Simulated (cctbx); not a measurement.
# Cr: X-ray structure factors against experiment

Cr, cubic, space group Im3̄m (No. 229), with a = 2.877 Å. The computed values come from a density by PBE in GPAW (a 900 eV cutoff and 24 × 24 × 24 k-points); “free atoms” stands for superposed spherical atoms, computed with PBE as well. The run leaves out chromium's antiferromagnetic order. The measured values come from quantitative convergent-beam electron diffraction near zone axes, 10 to 20 patterns a value, Debye–Waller factors refined with them and taken out, at 100 K (X. Sang, A. Kulovits, G. Wang and J. Wiezorek, arXiv:1210.6381 (2012)). Values are per atom (the cell's value over the absolute value of its phase sum).

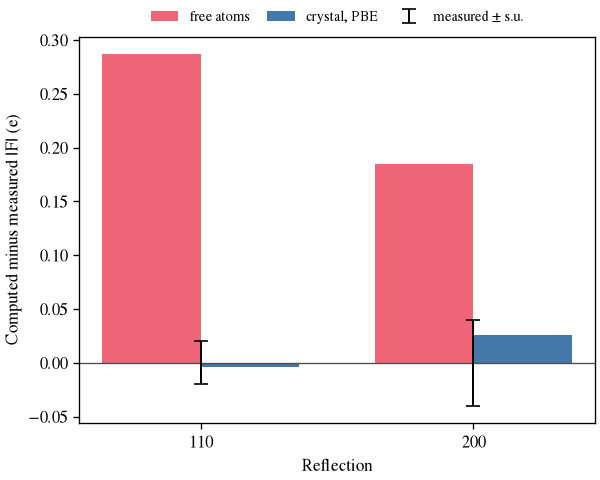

| reflection | measured (e) | free atoms (e) | crystal (e) |
| --- | --- | --- | --- |
| 110 | 16.33 ± 0.02 | 16.616 | 16.326 |
| 200 | 13.39 ± 0.04 | 13.575 | 13.415 |

Summed over the reflections shown, the free atoms miss the measurement by 1.6 % and the crystal's density by 0.099 %. Bonding explains most of this misfit. The largest miss of the computed density is on 200: 13.415 e against 13.39 ± 0.04 e measured.

Measured cost of this study's runs, whether or not they are used above (Cr), on shared hosts:

| program | run | level | atoms | k-mesh | cutoff | hardware | wall time |
| --- | --- | --- | --- | --- | --- | --- | --- |
| GPAW | SCF and density | PBE | 1 | 24×24×24 | 900 eV | 4 MPI ranks of Arm Neoverse N1 | 40 s |
| cctbx | structure factors | – | – | – | – | 1 thread of Arm Neoverse N1 | 0.38 s |

Each time is that of one step. Some steps read the files of earlier runs, which need not all be listed here.
